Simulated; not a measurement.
## TaRe (space group Cmmm, No. 65): the states at the Fermi level

```
CELL_PARAMETERS angstrom
1.59633 -2.28932 0.00000
1.59633 2.28932 0.00000
0.00000 0.00000 4.44409
ATOMIC_POSITIONS crystal
Ta 0.50000 0.50000 0.50000
Re 0.00000 0.00000 0.00000
```

Level of theory: DFT PBEsol, scalar-relativistic, plane waves, PAW; levels and slopes on a dense k mesh at the converged density. No spin polarisation. The levels come from a k mesh of 22×22×14 points. Unrelaxed database geometry (residual pressure −6 GPa). The cell comes from a database of computed structures, not from a measurement.

### 1. The sheets

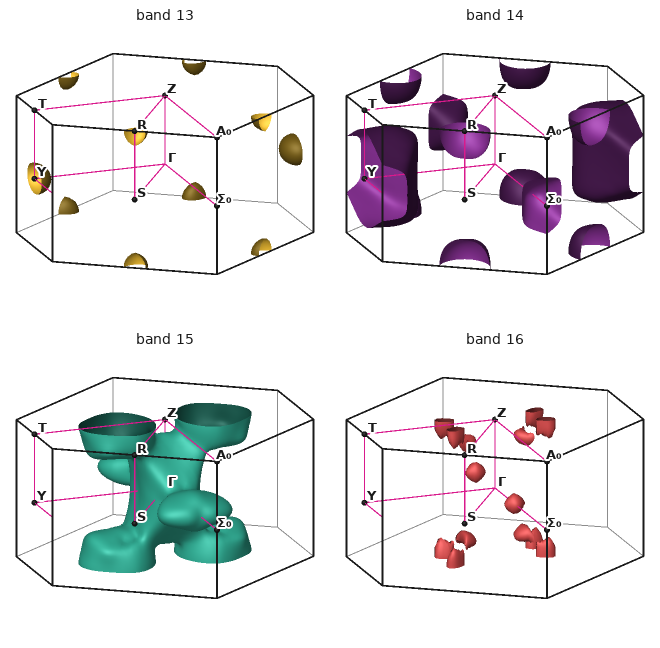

Fermi surface of this crystal. Each panel holds one band. The brighter face of a sheet looks towards empty states.

> Summarise the topology of this Fermi surface.

Four bands cross the Fermi level; this is a three-dimensional metal.

Band 13: one hole pocket centred at Y (0.27 % of the zone) and two hole pockets centred at R, no more than about three mesh steps wide (each 0.12 % of the zone).
Band 14: one hole pocket centred at Y (11 % of the zone) and two hole pockets centred at R (each 1.2 % of the zone).
Band 15: one hole pocket centred at Γ (0.73 % of the zone) and one open electron tube parallel to Γ–Z.
Band 16: four electron pockets away from the named points and lines, no more than about three mesh steps wide (each 0.07 % of the zone), two electron pockets on the Σ₀–Γ line, no more than about three mesh steps wide (each 0.05 % of the zone) and four electron pockets away from the named points and lines, no more than about three mesh steps wide (each 0.05 % of the zone).
A pocket cut by a face of the zone is counted once with the part on the opposite face.

> How large are the density of states and the plasma frequency?

The density of states at the Fermi level is 1.0 states/eV per primitive cell. The intraband plasma frequencies along the cartesian axes x, y and z of the cell as given are 5.8, 6.6 and 6.7 eV.

### 2. Speeds

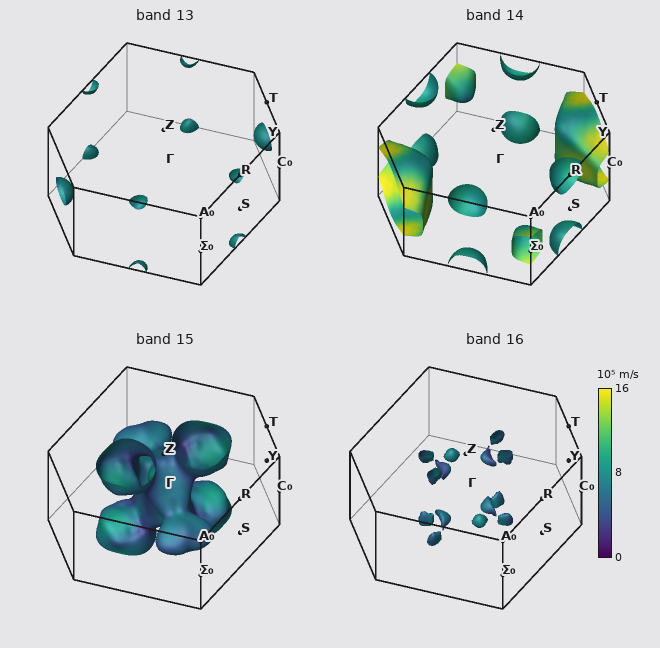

Fermi surface of this crystal, coloured by the Fermi speed.

> How fast are the electrons on each sheet?

Band 13: 6.8 to 9.4 × 10⁵ m/s over most of the sheet, 8.0 × 10⁵ m/s on average over states. Band 14: 7.9 to 15 × 10⁵ m/s over most of the sheet, 10 × 10⁵ m/s on average over states. Band 15: 3.7 to 9.1 × 10⁵ m/s over most of the sheet, 5.6 × 10⁵ m/s on average over states. Band 16: 3.9 to 7.7 × 10⁵ m/s over most of the sheet, 5.9 × 10⁵ m/s on average over states.

> Which of these bands adds most to the density of states at the Fermi level?

Band 15, with 0.59 of 1.0 states/eV per cell.

### 3. Weight on the atoms

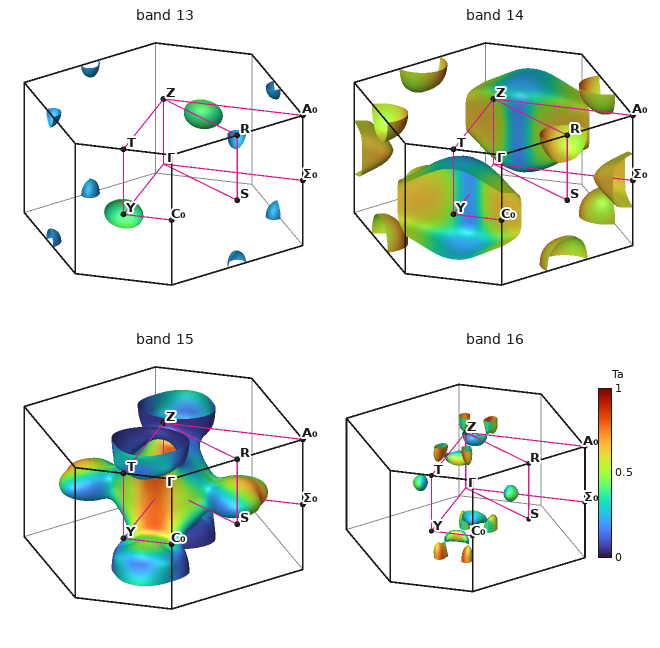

Fermi surface of this crystal, coloured by the weight of the states on Ta (Voronoi cells).

> How much Ta character do the sheets have, and what else?

Band 13: Re (69 %) and Ta (31 %). Band 14: Ta (50 %) and Re (50 %). Band 15: Re (65 %) and Ta (35 %). Band 16: Re (54 %) and Ta (46 %).

### 4. Quantum oscillations

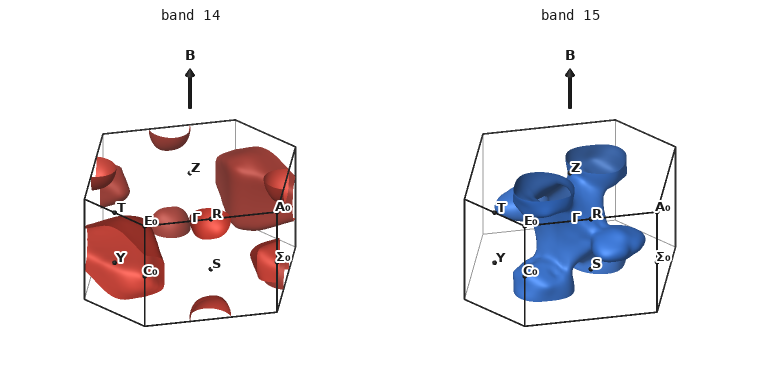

Bands of this crystal with a closed pocket at the Fermi level (other bands may have more); the arrow B points along [001]. Each panel holds one band. The brighter face of a sheet looks towards empty states. Conventional cell: a = 3.19 Å, b = 4.58 Å, c = 4.44 Å, α = 90.00°, β = 90.00°, γ = 90.00°.

> Estimate the largest cross-section normal to [001], and the quantum-oscillation frequency for a field along [001], of the pocket of band 14 at Y and the pocket of band 15 at Γ.

The hole pocket of band 14 at Y: about 1.1 Å⁻², so F = ħA/2πe ≈ 12 kT; it holds 0.22 holes per cell. The hole pocket of band 15 at Γ: about 0.19 Å⁻², so F = ħA/2πe ≈ 2.0 kT; it holds 0.015 holes per cell.

### 5. Cuts and bands

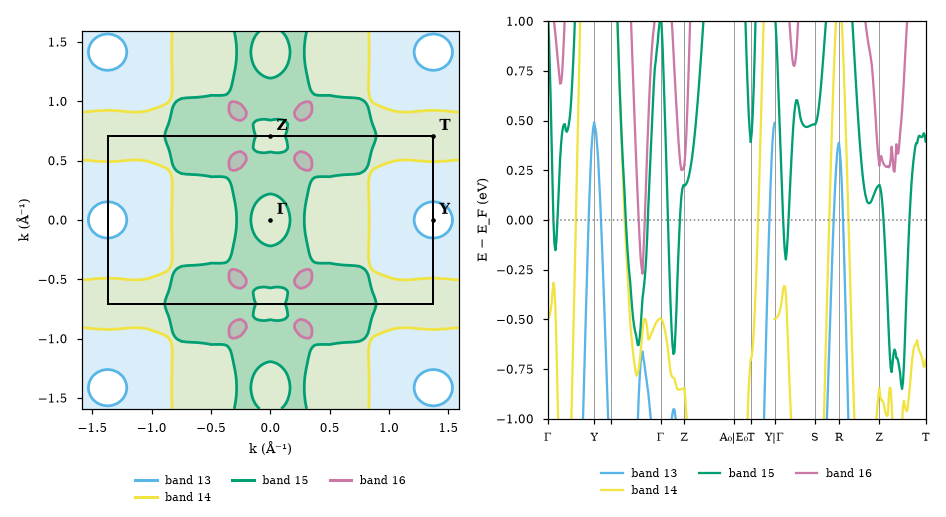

This crystal: cut through the Fermi surface in the plane through Γ, Y and T, filled states shaded, and the bands that cross the Fermi level.

> For each band, read its level at the labelled points (eV from the Fermi level).

```json
{"band": "band 13", "Γ": "below", "Y": "+0.49", "T": "below", "Z": "below", "S": "below", "R": "+0.39"}
{"band": "band 14", "Γ": "−0.50", "Y": "above", "T": "−0.70", "Z": "−0.85", "S": "below", "R": "above"}
{"band": "band 15", "Γ": "above", "Y": "above", "T": "+0.39", "Z": "+0.17", "S": "+0.48", "R": "above"}
{"band": "band 16", "Γ": "above", "Y": "above", "T": "above", "Z": "+0.28", "S": "above", "R": "above"}
```

Negative values are filled states; "above" and "below" lie outside the plotted window.

Spin-orbit coupling is left out; with Ta and Re it can split, shift or remove sheets. The mesh is coarse (steps of 0.11 Å⁻¹). Necks and pockets thinner than about two mesh steps aren't resolved, so separate pockets may in truth be joined.

The run (self-consistency and the dense mesh) took 46 s on 1 thread of Arm Neoverse V1, with other jobs on the host, peak memory 0.58 GiB.
